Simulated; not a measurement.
**TaO3: freezing in a mode**

This session takes TaO3 and sets out to freeze in mode 4 at growing amplitude.

Computed with an electronic-structure code (DFT PBEsol, scalar-relativistic, plane waves, PAW, unless a step's input says otherwise).

3 further runs of the same task are left out: 1 that didn't finish, 2 set aside as unsound or not needed. Runs told in other sessions of the task aren't counted.

**1. The structure to begin with**

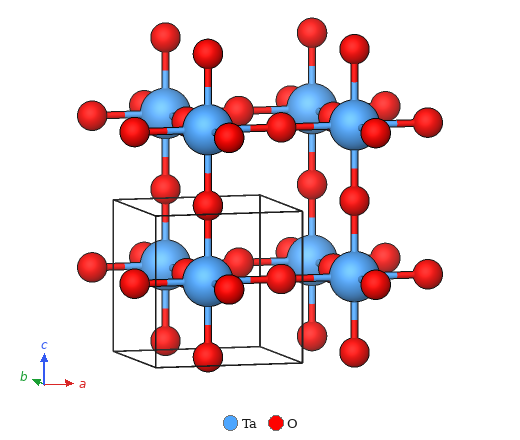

Start, viewed slightly off an axis; tantalum blue, oxygen red. 2×2×2 cells are drawn. Atoms on the faces are drawn again on the opposite ones.

Structure file:

```
CELL_PARAMETERS angstrom
3.92325 0.00000 0.00000
0.00000 3.92325 0.00000
0.00000 0.00000 3.92325
ATOMIC_POSITIONS crystal
Ta 0.50000 0.50000 0.50000
O 0.00000 0.50000 0.50000
O 0.50000 0.50000 0.00000
O 0.50000 0.00000 0.50000
```

It goes back to an entry of the Materials Project, which need not be the stable form.

It is the result of an earlier relaxation at this level (volume 15.10 Å³/atom; gap on the mesh: none (metal), site moments up to 0.2 μB).

**2. The reference cell**

Reference values: F = -11490.4023 eV; pressure 0.34 GPa; largest force 0.000 eV/Å; gap on the mesh none (metal). It was computed beforehand with the settings of the runs below.

**3. Next: freezing in a mode**

Mode 4 of the phonon run on this cell, counted from the lowest, is frozen in: each atom moves by x times its row below, so x is the largest displacement.

```
atom      ux      uy     uz
 Ta1  -0.154  -0.154  0.000
  O2   0.328   0.707  0.000
  O3   0.707   0.707  0.000
  O4   0.707   0.328  0.000
```

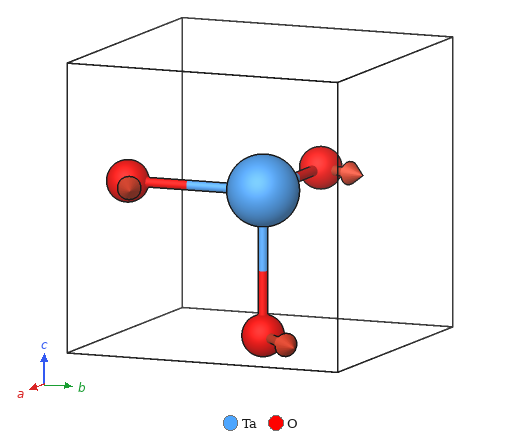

The mode's pattern as arrows, enlarged. Each atom of the cell is drawn once.

**4. At x = -0.300 Å**

The input, input.yaml:

```yaml
crystal:
  lattice:
    - [3.9232468859, 0.0, 0.0]
    - [0.0, 3.9232468859, 0.0]
    - [0.0, 0.0, 3.9232468859]
  atoms:
    - { symbol: Ta, position: [0.5117805168, 0.5117805168, 0.5] }
    - { symbol: O, position: [-0.0250959902, 0.445929471, 0.5], spin: 0.2 }
    - { symbol: O, position: [0.445929471, 0.445929471, 0.0], spin: 0.2 }
    - { symbol: O, position: [0.445929471, -0.0250959902, 0.5], spin: 0.2 }
basis:
  ecutwfc: 420
kpoints:
  mp_grid: { grid: [12, 12, 12] }
hamiltonian:
  xc: pbesol
scf:
  occupations: { method: gaussian, width: 0.15 }
output:
  forces: true
  stress: true
  eigenvalues: true
  populations: true
magnetization:
  spin_polarized: true
```

The run is started by

```
$ dft run input.yaml --threads 2 --pin off --max-ram 5120MiB --backend cpu --events-out ev --progress --plain --runs-dir out
```

The program printed, shortened:

```text
Warning: RAYON_NUM_THREADS=2 ignored (pool sized by the plan → 2); use --threads N
[...]
Pseudopotentials: kind: paw
Pseudopotential: Ta, paw, valence charge 13, recommended cutoff 420 eV (normal), Ta.paw
Pseudopotential: O, paw, valence charge 6, recommended cutoff 420 eV (normal), O.paw
Functional definition: PBEsol
[...]
Crystal: 4 atoms, lattice volume = 60.386 Å³
Basis set: ecut = 420 eV, 1189 PW (Γ), exchange–correlation on 54×54×54 points (8 copies of the dense FFT grid, shifted against one another)
Bands: 20, of which v1, the nominal top of the filled ones, is band 16 counted from 1 (15 counted from 0)
Symmetry: 4 space group operations
Space group: Amm2 (ITA 38), of the structure as read, at distance tolerance 3.9e-5 Å
Magnetic group: BNS 38.187 (UNI 285), of the structure as read, at distance tolerance 3.9e-5 Å
k-points: 301 of 1728 (time reversal used)
[...]
WARN: the starting moments were not kept: the SCF closed with an absolute magnetisation of 8.6e-5 μB, where they sum to 0.6 μB in size (3 sites). That is at most 0.1 of that sum. Measured as dr2_m measures the in/out step, that magnetisation stands 3.1e-9 eV from none, at or under the [...]
  atom   1  Ta    -1.84019582    -1.84019582     0.00000000
  atom   2  O      0.89609817     0.42474282     0.00000000
  atom   3  O      0.51932080     0.51932080     0.00000000
  atom   4  O      0.42474282     0.89609817     0.00000000
[...]
--- Stress (GPa, compression-positive) ---
        2.836517      -1.280798       0.000000
       -1.280798       2.836517       0.000000
        0.000000       0.000000      -6.518507
  P = ⅓ Tr σ = -0.2818 GPa (-2.818 kbar)
--- Band table (eV; the first three rows and the last of 602) ---
  k-point 0 ↑: bands = ["-62.4940", "-29.2042", "-29.1211", "-29.0672", "-13.1266", "-12.2534", "-12.2214", "1.6561", "1.7212", "2.0347", "2.9028", "3.1324", "3.1665", "3.2889", "3.3505", "3.7464", "7.8285", "8.6734", "9.0699", "10.7672"]
[...]
--- Löwdin populations: 4 sites ---
  site symbol       q [e]    m [muB]
     0     Ta     11.2909    -0.0000
     1      O      6.5215     0.0000
     2      O      6.5305     0.0000
     3      O      6.5215     0.0000
  spilling = 0.004372 (of n_electrons = 31.000000)
```

Run time: 60 s. Hardware: 2 threads of Arm Neoverse V2, shared host; peak memory 0.88 GiB.

Site by site:

| atom | Löwdin electrons |
| --- | --- |
| Ta1 | 11.29 |
| O2 | 6.52 |
| O3 | 6.53 |
| O4 | 6.52 |

**5. Point x = 0.225 Å**

The input, input.yaml:

```yaml
crystal:
  lattice:
    - [3.9232468859, 0.0, 0.0]
    - [0.0, 3.9232468859, 0.0]
    - [0.0, 0.0, 3.9232468859]
  atoms:
    - { symbol: Ta, position: [0.4911646124, 0.4911646124, 0.5] }
    - { symbol: O, position: [0.0188219926, 0.5405528967, 0.5], spin: 0.2 }
    - { symbol: O, position: [0.5405528967, 0.5405528967, 0.0], spin: 0.2 }
    - { symbol: O, position: [0.5405528967, 0.0188219926, 0.5], spin: 0.2 }
basis:
  ecutwfc: 420
kpoints:
  mp_grid: { grid: [12, 12, 12] }
hamiltonian:
  xc: pbesol
scf:
  occupations: { method: gaussian, width: 0.15 }
output:
  forces: true
  stress: true
  eigenvalues: true
  populations: true
magnetization:
  spin_polarized: true
```

The run is started by

```
$ dft run input.yaml --threads 2 --pin off --max-ram 5120MiB --backend cpu --events-out ev --progress --plain --runs-dir out
```

The program printed, shortened:

```text
[...]
the search or the solves at the SCF's close seem to have found levels that the self-consistency loop had missed (the run counts 2). By its estimate they hold under 1e-12 electrons; where the run keeps them, the occupations were computed again with them
WARN: the starting moments were not kept: the SCF closed with an absolute magnetisation of 7.4e-5 μB, where they sum to 0.6 μB in size (3 sites). That is at most 0.1 of that sum. Measured as dr2_m measures the in/out step, that magnetisation stands 2.2e-9 eV from none, at or under the [...]
        0.000000       0.000000      -4.179206
  P = ⅓ Tr σ = -0.4217 GPa (-4.217 kbar)
--- Band table (eV; the first three rows and the last of 602) ---
  k-point 0 ↑: bands = ["-62.5564", "-29.2135", "-29.1673", "-29.1367", "-13.1517", "-12.3514", "-12.3396", "1.8354", "1.8354", "2.0314", "3.0767", "3.2929", "3.2961", "3.4046", "3.4206", "3.7045", "7.5712", "8.1513", "8.3999", "10.9059"]
[...]
--- Löwdin populations: 4 sites ---
  site symbol       q [e]    m [muB]
     0     Ta     11.2808    -0.0000
     1      O      6.5265     0.0000
     2      O      6.5329     0.0000
     3      O      6.5265     0.0000
  spilling = 0.004304 (of n_electrons = 31.000000)
```

It took 59 s on 2 threads of Arm Neoverse V2, shared host; peak memory 0.88 GiB.

**6. x = -0.150 Å**

The input, input.yaml:

```yaml
crystal:
  lattice:
    - [3.9232468859, 0.0, 0.0]
    - [0.0, 3.9232468859, 0.0]
    - [0.0, 0.0, 3.9232468859]
  atoms:
    - { symbol: Ta, position: [0.5058902584, 0.5058902584, 0.5] }
    - { symbol: O, position: [-0.0125479951, 0.4729647355, 0.5], spin: 0.2 }
    - { symbol: O, position: [0.4729647355, 0.4729647355, 0.0], spin: 0.2 }
    - { symbol: O, position: [0.4729647355, -0.0125479951, 0.5], spin: 0.2 }
basis:
  ecutwfc: 420
kpoints:
  mp_grid: { grid: [12, 12, 12] }
hamiltonian:
  xc: pbesol
scf:
  occupations: { method: gaussian, width: 0.15 }
output:
  forces: true
  stress: true
  eigenvalues: true
  populations: true
magnetization:
  spin_polarized: true
```

The run is started by

```
$ dft run input.yaml --threads 2 --pin off --max-ram 5120MiB --backend cpu --events-out ev --progress --plain --runs-dir out
```

The program printed, shortened:

```text
Warning: RAYON_NUM_THREADS=2 ignored (pool sized by the plan → 2); use --threads N
[...]
Pseudopotentials: kind: paw
Pseudopotential: Ta, paw, valence charge 13, recommended cutoff 420 eV (normal), Ta.paw
Pseudopotential: O, paw, valence charge 6, recommended cutoff 420 eV (normal), O.paw
Functional definition: PBEsol
[...]
Crystal: 4 atoms, lattice volume = 60.386 Å³
Basis set: ecut = 420 eV, 1189 PW (Γ), exchange–correlation on 54×54×54 points (8 copies of the dense FFT grid, shifted against one another)
[...]
WARN: the starting moments were not kept: the SCF closed with an absolute magnetisation of 3.9e-4 μB, where they sum to 0.6 μB in size (3 sites). That is at most 0.1 of that sum. Measured as dr2_m measures the in/out step, that magnetisation stands 6.3e-8 eV from none, at or under the [...]
       -0.156343       0.514331       0.000000
        0.000000       0.000000      -2.137005
  P = ⅓ Tr σ = -0.3694 GPa (-3.694 kbar)
--- Band table (eV; the first three rows and the last of 602) ---
  k-point 0 ↑: bands = ["-62.6072", "-29.2254", "-29.2050", "-29.1918", "-13.1684", "-12.4229", "-12.4196", "1.9273", "1.9412", "2.0188", "3.3011", "3.4009", "3.4754", "3.4963", "3.5268", "3.7060", "7.3712", "7.6775", "7.7995", "11.0122"]
[...]
--- Löwdin populations: 4 sites ---
  site symbol       q [e]    m [muB]
     0     Ta     11.2714     0.0000
     1      O      6.5311    -0.0001
     2      O      6.5344    -0.0001
     3      O      6.5311    -0.0001
  spilling = 0.004259 (of n_electrons = 31.000000)
```

Wall time 77 s (2 threads of Arm Neoverse V2, shared host); peak memory 0.89 GiB.

**7. Point x = 0.075 Å**

The input, input.yaml:

```yaml
crystal:
  lattice:
    - [3.9232468859, 0.0, 0.0]
    - [0.0, 3.9232468859, 0.0]
    - [0.0, 0.0, 3.9232468859]
  atoms:
    - { symbol: Ta, position: [0.4970548708, 0.4970548708, 0.5] }
    - { symbol: O, position: [0.0062739975, 0.5135176322, 0.5], spin: 0.2 }
    - { symbol: O, position: [0.5135176322, 0.5135176322, 0.0], spin: 0.2 }
    - { symbol: O, position: [0.5135176322, 0.0062739975, 0.5], spin: 0.2 }
basis:
  ecutwfc: 420
kpoints:
  mp_grid: { grid: [12, 12, 12] }
hamiltonian:
  xc: pbesol
scf:
  occupations: { method: gaussian, width: 0.15 }
output:
  forces: true
  stress: true
  eigenvalues: true
  populations: true
magnetization:
  spin_polarized: true
```

The run is started by

```
$ dft run input.yaml --threads 2 --pin off --max-ram 5120MiB --backend cpu --events-out ev --progress --plain --runs-dir out
```

The program printed, shortened:

```text
Warning: RAYON_NUM_THREADS=2 ignored (pool sized by the plan → 2); use --threads N
[...]
Pseudopotentials: kind: paw
Pseudopotential: Ta, paw, valence charge 13, recommended cutoff 420 eV (normal), Ta.paw
Pseudopotential: O, paw, valence charge 6, recommended cutoff 420 eV (normal), O.paw
Functional definition: PBEsol
[...]
Crystal: 4 atoms, lattice volume = 60.386 Å³
[...]
--- Band table (eV; the first three rows and the last of 602) ---
  k-point 0 ↑: bands = ["-62.6075", "-29.1972", "-29.1920", "-29.1890", "-13.3834", "-12.6851", "-12.6800", "1.8152", "1.8217", "1.8339", "3.1782", "3.1947", "3.2121", "3.4766", "3.4822", "3.5428", "7.2868", "7.3712", "7.4026", "11.0294"]
[...]
--- Löwdin populations: 4 sites ---
  site symbol       q [e]    m [muB]
     0     Ta     11.2703    -0.1206
     1      O      6.5328     0.3326
     2      O      6.5333     0.3397
     3      O      6.5328     0.3326
  spilling = 0.004220 (of n_electrons = 31.000000)
```

It took 85 s on 2 threads of Arm Neoverse V2, shared host; peak memory 0.87 GiB.

(Part 1 of 3 ends here.)
